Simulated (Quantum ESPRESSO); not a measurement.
## KBr: electronic free energy of the static lattice less the lowest against volume, fitted and tested on a withheld row

System: KBr, 1 K and 1 Br in the cell, space group Fm-3m. From the study “KBr (Fm-3m): a worked LO-TO splitting”.

Method: DFT LDA, scalar-relativistic, plane waves, PseudoDojo norm-conserving pseudopotentials (Quantum ESPRESSO 7.5). Settings shared by all rows: cutoff 79 Ry, 8×8×8 k-mesh, fixed occupations, SCF threshold 1.00e-12 Ry.

Each row is one run; the cell is scaled evenly and the fractional positions agree within 0.0002.

Results; the value marked ? is withheld (times on 4 MPI ranks of Arm Neoverse N1, shared host):

| volume (Å³/atom) | electronic free energy of the static lattice less the lowest (meV/atom) | time |
| --- | --- | --- |
| 30.37 | 8.341 | 14 s |
| 31.339 | ? | 13 s |
| 32.308 | 0.000 | 17 s |
| 33.278 | 1.733 | 20 s |
| 34.247 | 6.550 | 19 s |

Fit the rows given and predict the electronic free energy of the static lattice less the lowest at volume = 31.339 Å³/atom.

**Law.** Energy against volume follows the Birch–Murnaghan form, which is a polynomial in the Eulerian strain: second order (which fixes B′ at 4), a parabola in t = (V/32.308)^(−2/3) − 1. In symbols, E = c0 + c1 t + c2 t², with electronic free energy of the static lattice less the lowest in meV/atom.

**Fit.** Least squares on 4 rows gives c0 = 0.021553, c1 = 3.77264 and c2 = 4602.

| volume (Å³/atom) | t | computed | fit | computed − fit |
| --- | --- | --- | --- | --- |
| 30.37 | 0.042102 | 8.341 | 8.3378 | 0.0032 |
| 32.308 | 0 | 0.000 | 0.0216 | -0.0216 |
| 33.278 | -0.019528 | 1.733 | 1.7028 | 0.0302 |
| 34.247 | -0.038111 | 6.550 | 6.5619 | -0.0119 |

The slope vanishes at t = -4.10e-4, so the minimum lies at V = 32.308 × (1 + t)^(−3/2) = 32.33 Å³/atom. There B = V d²E/dV² = (4/9)(1 + t)² (d²E/dt²) / V = 20.3 GPa.

**Prediction.** At volume = 31.339 Å³/atom, t = 0.020509, so the law predicts 2.0345 meV/atom. The computed value is 1.960 meV/atom, 0.0745 below the prediction. The row lies between fitted rows, so this is an interpolation.

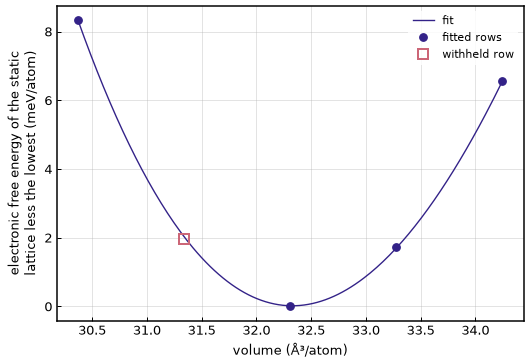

The rows, the fitted law and the withheld row.

[Hosts, paths, dates, database ids (printed as entryN), source tags and the programs' standing remarks are cut or masked in the printed files.]
